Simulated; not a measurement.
**Single-point calculation of Y₂H₂C**

- system: Y₂H₂C (5 atoms in the cell)
- method: DFT r2SCAN, scalar-relativistic, plane waves, PAW, spin-polarised

The structure derives from an entry of the Crystallography Open Database. It belongs to a series of runs on one base structure; here: structure reported for this formula (P-3m1, No. 164). Figures and captions count atoms from 1; the log counts them from 0 in places.

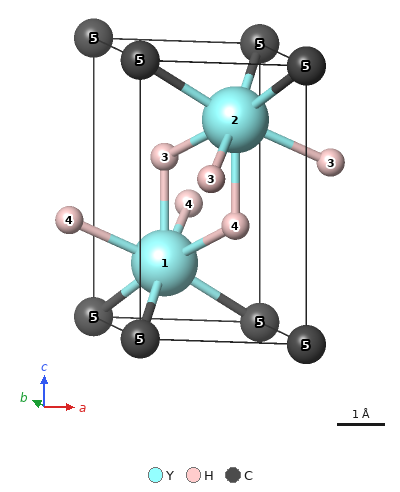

The structure as given in the input (ball-and-stick view of the cell of the calculation, seen slightly off an axis; bonded neighbours outside the cell are drawn too; atoms are numbered from 1 in the order of the input). An atom can appear more than once, as a periodic image.

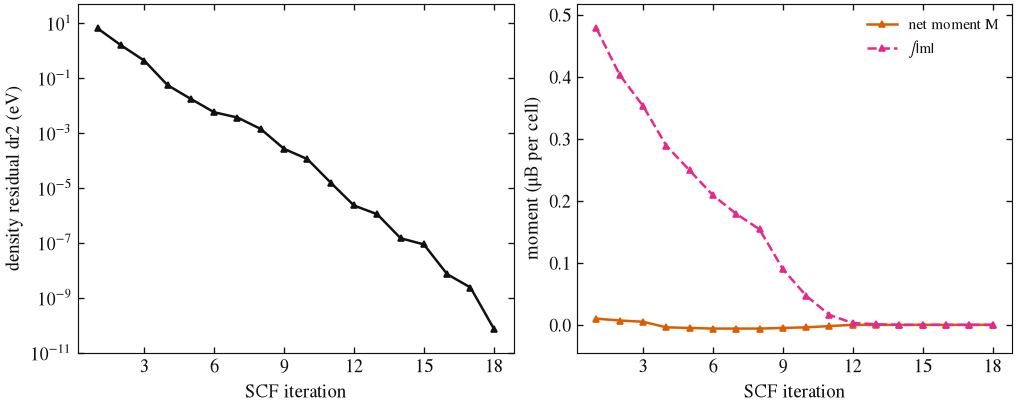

Convergence of the self-consistent field: density residual dr2 and magnetic moment against the SCF iteration. The residual falls at every step. The net moment stays at 0.0 μB per cell, and ∫|m| falls to zero.

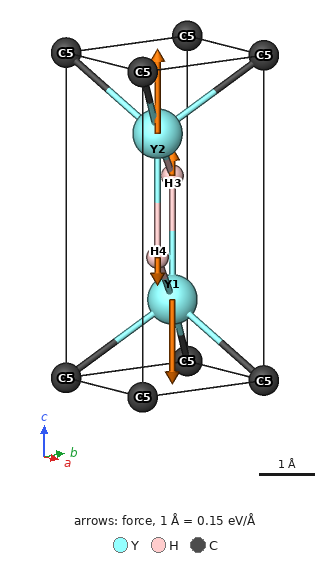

Forces on the atoms as orange arrows (ball-and-stick view of the cell of the calculation, seen slightly off an axis; atoms are numbered from 1 in the order of the input). The largest act on Y1, Y2 (0.24 eV/Å); H3, H4 (0.08 eV/Å). The geometry is not a stationary point of this energy.

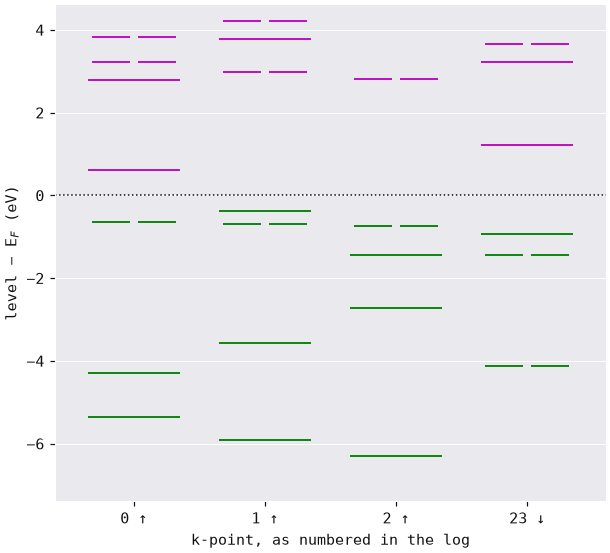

Kohn–Sham levels near the Fermi level (dotted) at the few k-points that the log prints; levels within 0.02 eV of each other stand side by side. The system is metallic on the full mesh.

The input that produced these results follows, with the program's output.

## Input
```yaml
crystal:
  lattice:
    - [3.6555989322, 0.0, 0.0]
    - [-1.8277994661, 3.1658415413, 0.0]
    - [0.0, 0.0, 5.9973]
  atoms:
    - { symbol: "Y", position: [0.3333333333, 0.6666666667, 0.2265] }
    - { symbol: "Y", position: [0.6666666667, 0.3333333333, 0.7735] }
    - { symbol: H, position: [0.3333333333, 0.6666666667, 0.607] }
    - { symbol: H, position: [0.6666666667, 0.3333333333, 0.393] }
    - { symbol: C, position: [0.0, 0.0, 0.0], spin: 1.0 }
basis:
  ecutwfc: 500
kpoints:
  mp_grid: { grid: [6, 6, 4] }
hamiltonian:
  xc: r2scan
scf:
  occupations: { method: gaussian, width: 0.1 }
  lower_state_search: "off"
output:
  forces: true
  stress: true
  eigenvalues: true
  populations: true
magnetization:
  spin_polarized: true
```

Run as:
```bash
dft run input.yaml --threads 1 --pin off --max-ram 2560MiB --backend cpu --events-out ev --progress --plain --runs-dir out
```

## Output
```
Engine: dft, aarch64-unknown-linux-gnu
Pseudopotentials: kind: paw
Pseudopotential: Y, paw, valence charge 11, recommended cutoff 500 eV (meta_gga), Y.paw
Pseudopotential: H, paw, valence charge 1, recommended cutoff 500 eV (meta_gga), H.paw
Pseudopotential: C, paw, valence charge 4, recommended cutoff 500 eV (meta_gga), C.paw
Functional definition: r2SCAN
  parameter k0 = 0.174
  parameter k1 = 0.065
  parameter a1 = 4.9479
  exchange = r2scan_x(k0 = k0, k1 = k1, a1 = a1)
  correlation = r2scan_c
Crystal: 5 atoms, lattice volume = 69.407 Å³
Basis set: ecut = 500 eV, 1761 PW (Γ), exchange–correlation on 108×108×180 points (64 copies of the dense FFT grid, shifted against one another)
Bands: 20, of which v1, the nominal top of the filled ones, is band 14 counted from 1 (13 counted from 0)
Symmetry: 12 space group operations
Space group: P-3m1 (ITA 164), of the structure as read, at distance tolerance 4.1e-5 Å
Magnetic group: BNS 164.85 (UNI 1315), of the structure as read, at distance tolerance 4.1e-5 Å
k-points: 24 of 144
Non-local potential: Y, projectors of the file, l = 0: 3, l = 1: 2, l = 2: 2, l = 3: 1
Non-local potential: H, projectors of the file, l = 0: 2, l = 1: 1
Non-local potential: C, projectors of the file, l = 0: 2, l = 1: 2, l = 2: 1
PAW form: soft (Blöchl's): semilocal exchange-correlation on the pseudo side does not see the compensation charge
PAW frozen core: Y, regenerated for the run's functional (the file was generated under x = pbe(κ = 0.804, μ = 0.2195149727645171), c = pbe(β = 0.06672455060314922))
PAW frozen core: C, regenerated for the run's functional (the file was generated under x = pbe(κ = 0.804, μ = 0.2195149727645171), c = pbe(β = 0.06672455060314922))
PAW one-centre angular grid: Y, 590 points (default); XC on 160 Gauss nodes
PAW one-centre angular grid: H, 302 points (default); XC on 160 Gauss nodes
PAW one-centre angular grid: C, 302 points (default); XC on 239 of its mesh's 2573 points in the sphere
Initial density: superposition of atomic densities (chi_scale 0.1, normalization cell, long waves kept (reshape's long-wave potential 0.06 eV rms))
Starting moments: Σ|m| = 1 μB on 1 of 5 sites
Initial wavefunctions: pseudopotential atomic-orbital guess
Functional: x = r2scan, c = r2scan; τ floored in thin density (d = 2e-4 eV/Å³)
SCF iter   1: F=-8003.666245 eV  HF=-8007.014460 eV  |F-HF|=3.35e0  |Δ(HF+E_count)|=         —  Δρ=4.81e-2 (↑3.10e-2 ↓4.81e-2)  dr2=6.27e0  dr2_τ=9.56e-2  dr2_m=1.54e-1  M=0.010 μB ∫|m|=0.478 μB  β_m=0.30  ethr=3.10e-3  ⟨swp⟩=5.1  Hψ=4477  notcnv=0
preconditioner: auto → Resta (q_TF=auto, 2.345 Å⁻¹)  ε∞=2.6  [insulator: Δε(μ)=0.820 eV  Ē_g=17.098 eV  σ=0.100 eV  W_gap=0.77  n_scr=22 (ndim 8)  ℏωp=21.8 eV  f_vac=0.000  D(μ)=0.14/eV (n_scr^D=0)  ε∞_Penn≈2.6]
spin=Collinear: Resta preconditioning applied to the charge; magnetization (m = ρ↑ − ρ↓) channel mixes plain (no charge-response kernel on spin).
SCF iter   2: F=-8006.032676 eV  HF=-8006.323021 eV  |F-HF|=2.90e-1  |Δ(HF+E_count)|=   6.91e-1  Δρ=2.70e-2 (↑2.18e-2 ↓2.70e-2)  dr2=1.53e0  dr2_τ=2.41e-2  dr2_m=9.02e-2  M=0.007 μB ∫|m|=0.403 μB  β_m=0.30  ethr=3.10e-3  ⟨swp⟩=2.3  Hψ=2055  notcnv=0  defer=74  κ⁻¹=1.0e0(r=1)
preconditioner: auto → Kerker (q_TF=auto, 2.345 Å⁻¹)  [metal: Δε(μ)=0.065 eV  Ē_g=7.877 eV  σ=0.100 eV  W_gap=0.35  n_scr=22 (ndim 8)  ℏωp=15.4 eV  f_vac=0.000  D(μ)=0.21/eV (n_scr^D=0)]
spin=Collinear: Kerker preconditioning applied to the charge; magnetization (m = ρ↑ − ρ↓) channel mixes plain (no charge-response kernel on spin).
SCF iter   3: F=-8006.347020 eV  HF=-8006.316584 eV  |F-HF|=3.04e-2  |Δ(HF+E_count)|=   6.44e-3  Δρ=1.76e-2 (↑1.76e-2 ↓1.38e-2)  dr2=4.22e-1  dr2_τ=7.66e-3  dr2_m=5.42e-2  M=0.005 μB ∫|m|=0.353 μB  β_m=0.30  ethr=3.10e-3  ⟨swp⟩=2.0  Hψ=1580  notcnv=0  defer=74  κ⁻¹=1.4e-2(r=2)
SCF iter   4: F=-8006.405536 eV  HF=-8006.372406 eV  |F-HF|=3.31e-2  |Δ(HF+E_count)|=   5.58e-2  Δρ=9.33e-3 (↑6.34e-3 ↓9.33e-3)  dr2=5.40e-2  dr2_τ=9.72e-4  dr2_m=3.29e-2  M=-0.004 μB ∫|m|=0.289 μB  β_m=0.30  ethr=1.51e-3  ⟨swp⟩=2.1  Hψ=1847  notcnv=0  defer=70  κ⁻¹=7.0e-4(r=3)
SCF iter   5: F=-8006.425764 eV  HF=-8006.397385 eV  |F-HF|=2.84e-2  |Δ(HF+E_count)|=   2.50e-2  Δρ=6.27e-3 (↑6.23e-3 ↓6.27e-3)  dr2=1.70e-2  dr2_τ=4.39e-4  dr2_m=2.06e-2  M=-0.005 μB ∫|m|=0.249 μB  β_m=0.30  ethr=1.93e-4  ⟨swp⟩=1.5  Hψ=1381  notcnv=0  defer=70  κ⁻¹=2.0e-4(r=4)
SCF iter   6: F=-8006.429877 eV  HF=-8006.418796 eV  |F-HF|=1.11e-2  |Δ(HF+E_count)|=   2.14e-2  Δρ=5.33e-3 (↑4.09e-3 ↓5.33e-3)  dr2=5.57e-3  dr2_τ=1.78e-4  dr2_m=1.34e-2  M=-0.006 μB ∫|m|=0.209 μB  β_m=0.30  ethr=6.07e-5  ⟨swp⟩=2.1  Hψ=1572  notcnv=0  defer=70  κ⁻¹=9.7e-6(r=5)
SCF iter   7: F=-8006.433107 eV  HF=-8006.426161 eV  |F-HF|=6.95e-3  |Δ(HF+E_count)|=   7.37e-3  Δρ=4.33e-3 (↑4.33e-3 ↓3.26e-3)  dr2=3.58e-3  dr2_τ=1.36e-4  dr2_m=8.81e-3  M=-0.006 μB ∫|m|=0.179 μB  β_m=0.30  ethr=1.99e-5  ⟨swp⟩=2.0  Hψ=1383  notcnv=0  defer=70
Mixer restart at iter 7: flushing history
spin-set hold released at iteration 7 (site moments contracting): the magnetisation degrees of freedom join the quasi-Newton model from the next iteration; the mixer history was flushed
SCF iter   8: F=-8006.436085 eV  HF=-8006.430623 eV  |F-HF|=5.46e-3  |Δ(HF+E_count)|=   4.46e-3  Δρ=3.33e-3 (↑3.33e-3 ↓2.86e-3)  dr2=1.37e-3  dr2_τ=5.57e-5  dr2_m=5.89e-3  M=-0.006 μB ∫|m|=0.154 μB  β_m=0.30  ethr=1.28e-5  ⟨swp⟩=1.5  Hψ=1281  notcnv=0  defer=70  κ⁻¹=1.0e0(r=1)
SCF iter   9: F=-8006.439690 eV  HF=-8006.438245 eV  |F-HF|=1.45e-3  |Δ(HF+E_count)|=   7.62e-3  Δρ=1.66e-3 (↑1.30e-3 ↓1.66e-3)  dr2=2.59e-4  dr2_τ=1.41e-5  dr2_m=1.36e-3  M=-0.005 μB ∫|m|=0.090 μB  β_m=0.36  ethr=4.89e-6  ⟨swp⟩=2.5  Hψ=1547  notcnv=0  defer=70  κ⁻¹=4.0e-2(r=2)
SCF iter  10: F=-8006.440875 eV  HF=-8006.440522 eV  |F-HF|=3.53e-4  |Δ(HF+E_count)|=   2.28e-3  Δρ=7.63e-4 (↑5.11e-4 ↓7.63e-4)  dr2=1.10e-4  dr2_τ=3.84e-6  dr2_m=2.53e-4  M=-0.004 μB ∫|m|=0.047 μB  β_m=0.33  ethr=9.25e-7  ⟨swp⟩=3.1  Hψ=1839  notcnv=0  defer=70  κ⁻¹=2.0e-2(r=3)
SCF iter  11: F=-8006.441306 eV  HF=-8006.441220 eV  |F-HF|=8.59e-5  |Δ(HF+E_count)|=   6.98e-4  Δρ=2.10e-4 (↑2.10e-4 ↓1.84e-4)  dr2=1.53e-5  dr2_τ=3.63e-7  dr2_m=2.05e-5  M=-0.002 μB ∫|m|=0.016 μB  β_m=0.30  ethr=3.92e-7  ⟨swp⟩=2.6  Hψ=1834  notcnv=0  defer=70  κ⁻¹=4.4e-4(r=4)
SCF iter  12: F=-8006.441354 eV  HF=-8006.441353 eV  |F-HF|=1.83e-6  |Δ(HF+E_count)|=   1.32e-4  Δρ=4.91e-5 (↑4.03e-5 ↓4.91e-5)  dr2=2.25e-6  dr2_τ=3.50e-8  dr2_m=8.31e-7  M=-0.000 μB ∫|m|=0.003 μB  β_m=0.30  ethr=5.47e-8  ⟨swp⟩=2.9  Hψ=1731  notcnv=0  defer=70  κ⁻¹=5.1e-5(r=5)
SCF iter  13: F=-8006.441356 eV  HF=-8006.441355 eV  |F-HF|=9.49e-7  |Δ(HF+E_count)|=   2.31e-6  Δρ=3.63e-5 (↑2.94e-5 ↓3.63e-5)  dr2=1.08e-6  dr2_τ=1.45e-8  dr2_m=4.66e-7  M=-0.000 μB ∫|m|=0.001 μB  β_m=0.30  ethr=8.03e-9  ⟨swp⟩=2.2  Hψ=1466  notcnv=0  defer=70  κ⁻¹=3.3e-5(r=6)
SCF iter  14: F=-8006.441356 eV  HF=-8006.441356 eV  |F-HF|=4.26e-8  |Δ(HF+E_count)|=   1.49e-6  Δρ=6.96e-6 (↑6.07e-6 ↓6.96e-6)  dr2=1.45e-7  dr2_τ=8.25e-10  dr2_m=1.61e-8  M=0.000 μB ∫|m|=0.000 μB  β_m=0.30  ethr=3.87e-9  ⟨swp⟩=2.8  Hψ=1475  notcnv=0  defer=70  κ⁻¹=2.6e-6(r=7)
iter 15 did not close the SCF: its close was put off for a magnetic moment that had not settled (scf_convergence_deferred on its scf_iter line)
SCF iter  15: F=-8006.441356 eV  HF=-8006.441356 eV  |F-HF|=3.53e-8  |Δ(HF+E_count)|=   2.29e-8  Δρ=5.54e-6 (↑5.00e-6 ↓5.54e-6)  dr2=8.62e-8  dr2_τ=3.55e-10  dr2_m=1.21e-8  M=0.000 μB ∫|m|=0.000 μB  β_m=0.35  ethr=3.57e-10  ⟨swp⟩=10.1  Hψ=3918  notcnv=0  κ⁻¹=1.2e-6(r=8)
iter 16 did not close the SCF: its close was put off for a magnetic moment that had not settled (scf_convergence_deferred on its scf_iter line)
SCF iter  16: F=-8006.441356 eV  HF=-8006.441356 eV  |F-HF|=3.39e-9  |Δ(HF+E_count)|=  9.35e-10  Δρ=2.72e-6 (↑2.72e-6 ↓2.04e-6)  dr2=7.12e-9  dr2_τ=1.39e-10  dr2_m=2.15e-9  M=0.000 μB ∫|m|=0.000 μB  β_m=0.32  ethr=3.08e-10  ⟨swp⟩=2.0  Hψ=3144  notcnv=0  κ⁻¹=7.6e-8(r=8)
iter 17 did not close the SCF: its close was put off for a magnetic moment that had not settled (scf_convergence_deferred on its scf_iter line)
SCF iter  17: F=-8006.441356 eV  HF=-8006.441356 eV  |F-HF|=3.28e-9  |Δ(HF+E_count)|=   3.32e-9  Δρ=1.95e-6 (↑1.95e-6 ↓1.62e-6)  dr2=2.33e-9  dr2_τ=6.53e-11  dr2_m=1.29e-9  M=0.000 μB ∫|m|=0.000 μB  β_m=0.37  ethr=2.54e-11  ⟨swp⟩=1.0  Hψ=2296  notcnv=0  κ⁻¹=2.5e-7(r=8)
SCF iter  18: F=-8006.441356 eV  HF=-8006.441356 eV  |F-HF|=1.78e-10  |Δ(HF+E_count)|=   4.64e-9  Δρ=3.22e-7 (↑3.22e-7 ↓2.65e-7)  dr2=7.47e-11  dr2_τ=2.56e-12  dr2_m=2.16e-11  M=0.000 μB ∫|m|=0.000 μB  ethr=8.32e-12  ⟨swp⟩=1.0  Hψ=2660  notcnv=0
WARN: the starting moments were not kept: the SCF closed with an absolute magnetisation of 1.1e-5 μB, where they sum to 1 μB in size (1 site). That is at most 0.1 of that sum. Measured as dr2_m measures the in/out step, that magnetisation stands 1.5e-11 eV from none, at or under the dr2_threshold of 1.0e-7 eV: it is no larger than a step whose dr2_m would equal this threshold. The system may hold no moment; this SCF shows only that its start led to no more than that. To try another start: raise the starting moments (crystal.atoms[].spin, magnetization.per_species, magnetization.initial_magnetization, or on a non-collinear deck that types none of these the spinor_matrix: blocks that start its atoms; where the total moment is fixed, keep their sum and leave initial_magnetization as it is; typed ones take the place of any that the run laid by itself, positive ones on a crystal's lanthanoids without a Hubbard term where scf.initial_density.shell_occupations: [] is typed) or, if the notice of its spin-set hold's release reads "site moments contracting" or "site moments show no strong build", lengthen the hold (scf.mixing.spin_hold: { on: { confirm: 4 } }). Each may lead to a state that holds a moment. A second SCF, from the converged charge density, with the starting moments and any scf.initial_density.shell_occupations laid on it anew, would have followed, and was not run: the deck does not ask for one (magnetization.retry_lost_moments is false, the default). To let it run, set magnetization.retry_lost_moments: true and run the deck again, where that key's refused combinations let it; where memory then withholds it, that run's warning says so.
SCF 1 converged in 18 iterations: F = -8006.441356 eV  dr2 = 7.47e-11
  greatest PAW one-centre occupation: 0.996 electrons in one spin orbital (limit 2), on the Y atom at site 1 (counted from 0), in its partial waves of l = 0
this state was not tested for a lower state beside it, because the mixer in use, unlike msr1, does not test its closes by its own steps (another_mixer; see scf.mixing.algorithm and scf.lower_state_search)
SCF converged after 18 iterations
Magnetization: 0.0000 μB (14.0000 up, 14.0000 down)
Absolute magnetization: 0.0000 μB (∫|ρ↑−ρ↓|, with the PAW one-centre terms)
Spin contamination: 0.0000 ħ² per cell (⟨S²⟩ above its minimum at these occupations)
Per-site moments (μB) at R_I (Å): [(4.713823451057253e-7, 0.941313718125), (4.71382345144135e-7, 0.9413137181249998), (-1.0845918346665779e-6, 0.941313718125), (-1.084591834669923e-6, 0.9413137181249998), (-2.542735443324727e-6, 1.0353410653270942)]
Free energy (F): -8006.441356 eV
Harris-Foulkes:  -8006.441356 eV  (|F-HF|=1.78e-10)
Internal energy: -8006.440285 eV  (E = F + TS)
E sigma→0 (E₀):  -8006.440821 eV
Entropy (-TS):   -0.001071 eV (-0.214 meV/atom)
Fermi energy:    9.423454 eV
--- Per-component energies (eV) ---
  E_band       = -216.299918
  E_kinetic    = 726.640402
  E_local      = -1284.601036  (includes V_loc(G=0)·N_el)
  E_nonlocal   = 127.557214
  E_hartree    = 414.836175
  E_xc         = -404.492700
  E_vxc        = -537.900466  (∫ρ·V_xc dr)
  E_paw        = -5784.330009  (= ΣΔE_a)
  E_vpaw       = -106.065070  (= ΣTr[D̂ρ^β])
  E_aug_tail   = -0.000910  (compensation charges beyond the density's cutoff)
  E_vtau       = 28.397698  (kinetic-family band-sum trace: ∫τ·v_τ [+ j·A + Jᵃ·Aᵃ] dr)
  E_ewald      = -1801.716741
  E_core_change = -0.332681  (= ΣΔE_core)
  E_smearing   = -0.001071  (= −TS)
  E_closure    = -0.000000  (closes the sum)
  Σ components = -8006.441356   (vs F -8006.441356, Δ=0.00e0)
--- Forces (eV/Å), atoms counted from 1 ---
  atom   1  Y      0.00000000     0.00000000    -0.23651435
  atom   2  Y      0.00000000    -0.00000000     0.23651435
  atom   3  H      0.00000000     0.00000000     0.08004535
  atom   4  H     -0.00000000    -0.00000000    -0.08004535
  atom   5  C      0.00000000    -0.00000000     0.00000000
  max |Σ_I F_I| component: 1.84e-17 eV/Å
--- Stress (GPa, compression-positive) ---
        0.526746       0.000000       0.000000
        0.000000       0.526746      -0.000000
        0.000000       0.000000       0.010194
  P = ⅓ Tr σ = 0.3546 GPa (3.546 kbar)
--- Band table (eV; the first three rows and the last of 48) ---
  k-point 0 ↑: bands = ["-33.5324", "-33.4593", "-13.2854", "-12.7141", "-12.7141", "-12.6424", "-12.6424", "-12.6410", "0.0456", "4.0582", "5.1337", "8.7686", "8.7686", "10.0434", "12.2125", "12.6410", "12.6410", "13.2451", "13.2451", "14.2881"]
  k-point 1 ↑: bands = ["-33.5261", "-33.4657", "-13.2141", "-12.7229", "-12.7070", "-12.7070", "-12.6496", "-12.6496", "0.1969", "3.5178", "5.8589", "8.7220", "8.7220", "9.0339", "12.4112", "12.4112", "13.1927", "13.6460", "13.6460", "14.6875"]
  k-point 2 ↑: bands = ["-33.5179", "-33.4740", "-13.1042", "-12.8433", "-12.6974", "-12.6974", "-12.6592", "-12.6592", "0.3709", "3.1265", "6.6994", "7.9915", "8.6781", "8.6781", "12.2287", "12.2287", "14.0890", "14.1164", "14.3721", "14.3721"]
  k-point 23 ↓: bands = ["-33.4511", "-33.4511", "-13.1207", "-13.1207", "-13.0837", "-12.9145", "-12.7243", "-12.7243", "1.0027", "5.3002", "5.3002", "7.9791", "7.9791", "8.4991", "10.6503", "12.6416", "13.0921", "13.0921", "15.9063", "15.9063"]
--- Löwdin populations: 5 sites ---
  site symbol       q [e]    m [muB]
     0      Y     10.2440     0.0000
     1      Y     10.2440     0.0000
     2      H      1.2844    -0.0000
     3      H      1.2844    -0.0000
     4      C      4.8734    -0.0000
  spilling = 0.002487 (of n_electrons = 28.000000)
```

## Results in brief

```tsv
quantity	value
outcome	converged
space group (tolerance 0.01 Å)	P-3m1 (164)
electrons treated	28
free energy	−8006.4414 eV
Fermi energy	9.423 eV
gap on the k-point mesh	none (metallic)
net moment of the cell	0.00 μB
integrated absolute moment	0.00 μB
pressure	0.35 GPa
largest force (length of the vector)	0.237 eV/Å
hardware	1 thread of Arm Neoverse V2, 24 GiB of memory available, shared host
wall time	20 s
peak memory	0.51 GiB
```

## Remarks

The electronic state found may not be the lowest one. The program warns: some starting moments were not kept; the state was not tested for a lower one.
